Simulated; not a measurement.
# CH3NSSi: single points with varied inputs, part 2 of 2

Gaussian basis; the settings change from run to run.

**7. rPW86-PBE/ANO-RCC-VTZP**

This run has charge +1, multiplicity 2, D3(BJ) with three-body dispersion, high accuracy.

in.yaml

```yaml
crystal:
  periodic: [false, false, false]
  atoms:
    - {symbol: N, position_ang: [1.007047, -2.458382, 0.773949]}
    - {symbol: C, position_ang: [0.878595, -1.326601, 0.967688]}
    - {symbol: S, position_ang: [0.707249, 0.318994, 1.275126]}
    - {symbol: Si, position_ang: [-0.456708, 0.760482, -0.504229]}
    - {symbol: H, position_ang: [-1.717105, -0.012481, -0.466820]}
    - {symbol: H, position_ang: [-0.701529, 2.216491, -0.387193]}
    - {symbol: H, position_ang: [0.343651, 0.433497, -1.704220]}
basis:
  gaussian: {orbitals: ANO-RCC-VTZP}
total_charge: 1
magnetization: {spin_polarized: true, initial_magnetization: 1}
hamiltonian: {xc: {name: rPW86-PBE}, dispersion: d3bjatm}
accuracy: high
output: {forces: true}
```

On the command line:

```sh
dft run in.yaml --threads 2 --pin off --events-out ev --progress --plain --max-ram 4352MiB
```

The log of the run (excerpt; [...] marks lines left out):

```text
Functional definition: rPW86-PBE
  name "rPW86-PBE"
  cite "Murray, Lee & Langreth, J. Chem. Theory Comput. 5, 2754 (2009) doi:10.1021/ct900365q"
  cite "Perdew, Burke & Ernzerhof, Phys. Rev. Lett. 77, 3865 (1996) doi:10.1103/PhysRevLett.77.3865"
  parent pbe
[...]
3089 factors; integrals over basis functions are off by at most 3.6e-9 eV
[...]
mean field -21351.65864577 eV, -784.6589825580 hartree, gradient 3.1e-8 eV, S^2 0.756516; 4 other end points of the search recorded, 0 dependent functions left out
[...]
reference -21351.65866598 eV, -784.6589833009 hartree; 23, 22 occupied and 147, 148 virtual orbitals, 3089 factors
Total energy: -21351.83402383 eV, -784.6654275830 hartree
Relativity: scalar
Atom 0 at     1.007047    -2.458382     0.773949 Å, force     0.305610    -2.606778    -0.430033 eV/Å
Atom 1 at     0.878595    -1.326601     0.967688 Å, force    -0.230224     2.888039     0.656913 eV/Å
Atom 2 at     0.707249     0.318994     1.275126 Å, force     0.596382    -0.793818     0.707151 eV/Å
Atom 3 at    -0.456708     0.760482    -0.504229 Å, force    -1.097826     1.080781    -1.438652 eV/Å
Atom 4 at    -1.717105    -0.012481    -0.466820 Å, force    -0.021886    -0.307243     0.258074 eV/Å
Atom 5 at    -0.701529     2.216491    -0.387193 Å, force     0.123978    -0.028571     0.196136 eV/Å
Atom 6 at     0.343651     0.433497    -1.704220 Å, force     0.323967    -0.232410     0.050410 eV/Å
Dipole moment:    -0.186735     0.604758    -0.093158 e Å
```

Wall time 2.5 min (2 threads of Intel Xeon Platinum 8488C, shared host); peak memory 1.2 GiB.

Largest force 2.971 eV/Å, ⟨S²⟩ 0.757.

**8. r2SCAN50/def2-mTZVP**

Changes to in.yaml since step 7:

```diff
@@ -11,7 +11,4 @@
 basis:
-  gaussian: {orbitals: ANO-RCC-VTZP}
-total_charge: 1
-magnetization: {spin_polarized: true, initial_magnetization: 1}
-hamiltonian: {xc: {name: rPW86-PBE}, dispersion: d3bjatm}
-accuracy: high
+  gaussian: {orbitals: def2-mTZVP}
+hamiltonian: {xc: {name: r2SCAN50}}
 output: {forces: true}
```

The command is unchanged.

The log of the run (excerpt; [...] marks lines left out):

```text
Functional definition: r2SCAN50
  name "r2SCAN50"
  cite "Bursch, Neugebauer, Ehlert & Grimme, J. Chem. Phys. 156, 134105 (2022) doi:10.1063/5.0086040"
  cite "Furness, Kaplan, Ning, Perdew & Sun, J. Phys. Chem. Lett. 11, 8208 (2020) doi:10.1021/acs.jpclett.0c02405"
  cite "Furness, Kaplan, Ning, Perdew & Sun, J. Phys. Chem. Lett. 11, 9248 (2020) doi:10.1021/acs.jpclett.0c03077"
  parent r2scan
[...]
814 factors; integrals over basis functions are off by at most 1.0e-3 eV
[...]
mean field -21285.06516135 eV, -782.2117171444 hartree, gradient 2.8e-5 eV, S^2 0.000000; 0 other end points of the search recorded, 0 dependent functions left out
[...]
reference -21285.06516779 eV, -782.2117173810 hartree; 23, 23 occupied and 68, 68 virtual orbitals, 814 factors
Total energy: -21285.06516779 eV, -782.2117173810 hartree
Atom 0 at     1.007047    -2.458382     0.773949 Å, force    -0.187427     1.550055     0.246099 eV/Å
Atom 1 at     0.878595    -1.326601     0.967688 Å, force     0.209074    -1.657901    -0.248874 eV/Å
Atom 2 at     0.707249     0.318994     1.275126 Å, force    -0.061346     0.109268    -0.062832 eV/Å
Atom 3 at    -0.456708     0.760482    -0.504229 Å, force    -0.076603     0.073127    -0.101192 eV/Å
Atom 4 at    -1.717105    -0.012481    -0.466820 Å, force     0.213909     0.123538    -0.006955 eV/Å
Atom 5 at    -0.701529     2.216491    -0.387193 Å, force     0.036389    -0.246318    -0.028193 eV/Å
Atom 6 at     0.343651     0.433497    -1.704220 Å, force    -0.133995     0.048232     0.201947 eV/Å
Dipole moment:    -0.316028     0.771414    -0.248425 e Å
```

Run time: 1.8 s. Hardware: 2 threads of Intel Xeon Platinum 8488C, shared host.

Largest force 1.689 eV/Å, dipole 4.18 D.

**9. CAM-B3LYP/def2-mTZVP**

This run has density fitting with def2-universal-jkfit, D3(BJ) dispersion, relativity set to scalar, the search for lower states set to off.

Changes to in.yaml since step 8:

```diff
@@ -11,4 +11,4 @@
 basis:
-  gaussian: {orbitals: def2-mTZVP}
-hamiltonian: {xc: {name: r2SCAN50}}
-output: {forces: true}
+  gaussian: {orbitals: def2-mTZVP, fitting: {mean_field: def2-universal-jkfit}}
+hamiltonian: {xc: {name: CAM-B3LYP}, dispersion: d3bj, pseudopotentials: {relativity: scalar}}
+scf: {lower_state_search: off}
```

Launched as before.

The log of the run (excerpt; [...] marks lines left out):

```text
Functional definition: CAM-B3LYP
  name "CAM-B3LYP"
  cite "Yanai, Tew & Handy, Chem. Phys. Lett. 393, 51 (2004) doi:10.1016/j.cplett.2004.06.011"
  cite "Iikura, Tsuneda, Yanai & Hirao, J. Chem. Phys. 115, 3540 (2001) doi:10.1063/1.1383587"
  cite "Becke, Phys. Rev. A 38, 3098 (1988) doi:10.1103/PhysRevA.38.3098"
  cite "Lee, Yang & Parr, Phys. Rev. B 37, 785 (1988) doi:10.1103/PhysRevB.37.785"
  cite "Vosko, Wilk & Nusair, Can. J. Phys. 58, 1200 (1980) doi:10.1139/p80-159"
[...]
  # Exact exchange under (alpha + beta erf(omega r))/r, Becke's under what is left of 1/r.
[...]
462 factors; integrals over basis functions are off by at most 6.2e-1 eV
462 factors; integrals over basis functions are off by at most 9.3e-7 eV
[...]
mean field -21330.62912926 eV, -783.8861620807 hartree, gradient 3.8e-6 eV, S^2 0.000000; 0 other end points of the search recorded, 0 dependent functions left out
reference -21330.62924926 eV, -783.8861664904 hartree; 23, 23 occupied and 68, 68 virtual orbitals, 462 factors
Total energy: -21330.77923388 eV, -783.8916783236 hartree
Relativity: scalar
Checks for a lower state left out: stability, starts, cluster_reference, orbital_swaps, neighbouring_geometries, increment
```

Run time: 0.65 s. Hardware: 2 threads of Intel Xeon Platinum 8488C, shared host.

**10. B97M-V/def2-TZVP**

This run has charge +1, multiplicity 2.

Changes to in.yaml since step 9:

```diff
@@ -11,4 +11,6 @@
 basis:
-  gaussian: {orbitals: def2-mTZVP, fitting: {mean_field: def2-universal-jkfit}}
-hamiltonian: {xc: {name: CAM-B3LYP}, dispersion: d3bj, pseudopotentials: {relativity: scalar}}
-scf: {lower_state_search: off}
+  gaussian: {orbitals: def2-TZVP}
+total_charge: 1
+magnetization: {spin_polarized: true, initial_magnetization: 1}
+hamiltonian: {xc: {name: B97M-V}}
+output: {forces: true}
```

Launched as before.

The log of the run (excerpt; [...] marks lines left out):

```text
Functional definition: B97M-V
  name "B97M-V"
  cite "Mardirossian & Head-Gordon, J. Chem. Phys. 142, 074111 (2015) doi:10.1063/1.4907719"
  cite "Becke, J. Chem. Phys. 107, 8554 (1997) doi:10.1063/1.475007"
  cite "Vydrov & Van Voorhis, J. Chem. Phys. 133, 244103 (2010) doi:10.1063/1.3521275"
  # Of w^i u^j: cxij and so on, Table III.
[...]
  gx(w, u) = cx00 + cx01*u + cx02*u^2 + (cx10 + cx11*u)*w
  gss(w, u) = css00 + css02*u^2 + css10*w + (css32*w^3 + css42*w^4)*u^2
  gos(w, u) = cos00 + cos01*u + cos03*u^3 + cos10*w + cos32*w^3*u^2
[...]
      + integral(e_c_pw_mod_opposite_spin*gos(b97_w_opposite, b97_u_opposite)) + vv10(b, c)
980 factors; their error is unknown
[...]
mean field -21274.82049768 eV, -781.8352326984 hartree, gradient 4.8e-5 eV, S^2 0.761641; 3 other end points of the search recorded, 0 dependent functions left out
[...]
reference -21274.82055554 eV, -781.8352348248 hartree; 23, 22 occupied and 131, 132 virtual orbitals, 980 factors
Total energy: -21274.82055554 eV, -781.8352348248 hartree
Atom 0 at     1.007047    -2.458382     0.773949 Å, force     0.200577    -1.709516    -0.281769 eV/Å
Atom 1 at     0.878595    -1.326601     0.967688 Å, force    -0.227610     2.872632     0.655760 eV/Å
Atom 2 at     0.707249     0.318994     1.275126 Å, force     0.543271    -1.601504     0.327747 eV/Å
Atom 3 at    -0.456708     0.760482    -0.504229 Å, force    -1.053364     1.038399    -1.379886 eV/Å
Atom 4 at    -1.717105    -0.012481    -0.466820 Å, force     0.134371    -0.214429     0.276261 eV/Å
Atom 5 at    -0.701529     2.216491    -0.387193 Å, force     0.157611    -0.195109     0.192133 eV/Å
Atom 6 at     0.343651     0.433497    -1.704220 Å, force     0.245145    -0.190472     0.209754 eV/Å
Dipole moment:    -0.149919     0.547254    -0.052561 e Å
```

Run time: 12 s. Hardware: 2 threads of Intel Xeon Platinum 8488C, shared host; peak memory 0.39 GiB.

Largest force 2.955 eV/Å, ⟨S²⟩ 0.762.

**11. The runs in one table**

```tsv
level	charge	multiplicity	geometry	functions	energy (eV)	time
B2PLYP/6-31G	0	1	relaxed	50	-21272.606	0.9 s
CAM-B3LYP/pcseg-2	0	1	relaxed	170	-21289.751	1.4 s
wB97X/def2-SVP	0	1	relaxed	79	-21279.497	1.6 s
SVWN5/def2-TZVP	0	1	relaxed	154	-21241.629	6 s
r2SCANh/def2-TZVP	0	1	shaken, point charge	154	-21277.864	3 s
rPW86-PBE/ANO-RCC-VTZP	1	2	relaxed	170	-21351.834	2.5 min
r2SCAN50/def2-mTZVP	0	1	relaxed	91	-21285.065	1.8 s
CAM-B3LYP/def2-mTZVP	0	1	relaxed	91	-21330.779	0.65 s
B97M-V/def2-TZVP	1	2	relaxed	154	-21274.821	12 s
```

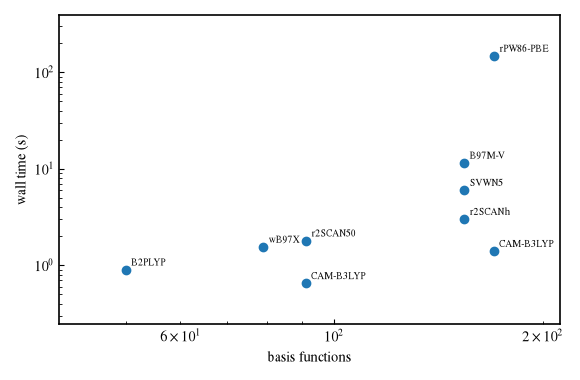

Wall time against the number of basis functions (shared host).

**12. What came out**

This closing draws on all 2 parts.

| quantity | value |
| --- | --- |
| runs | 9 |
| quickest | CAM-B3LYP/def2-mTZVP, 0.65 s |
| slowest | rPW86-PBE/ANO-RCC-VTZP, 2.5 min |
| spread of total energies, same state and geometry | 89.1 eV |
| dipole, same state and geometry | 3.84 to 4.18 D |

**Reading.** rPW86-PBE/ANO-RCC-VTZP took 227 times as long as CAM-B3LYP/def2-mTZVP. The jobs differ in tasks and options as well as level. The totals spread over 89 eV; they can't be compared across methods or bases. Some of these runs are scalar-relativistic and others not, which shifts the totals of all-electron atoms past neon by eV; core potentials, where a basis has them, take the core out of the total altogether. At the PBE0-D4/def2-TZVP geometry and in the same state, runs without warnings or point charges leave forces up to 1.69 eV/Å (r2SCAN50/def2-mTZVP). At that geometry and state the dipole changes by 9 % between the lowest and highest value.
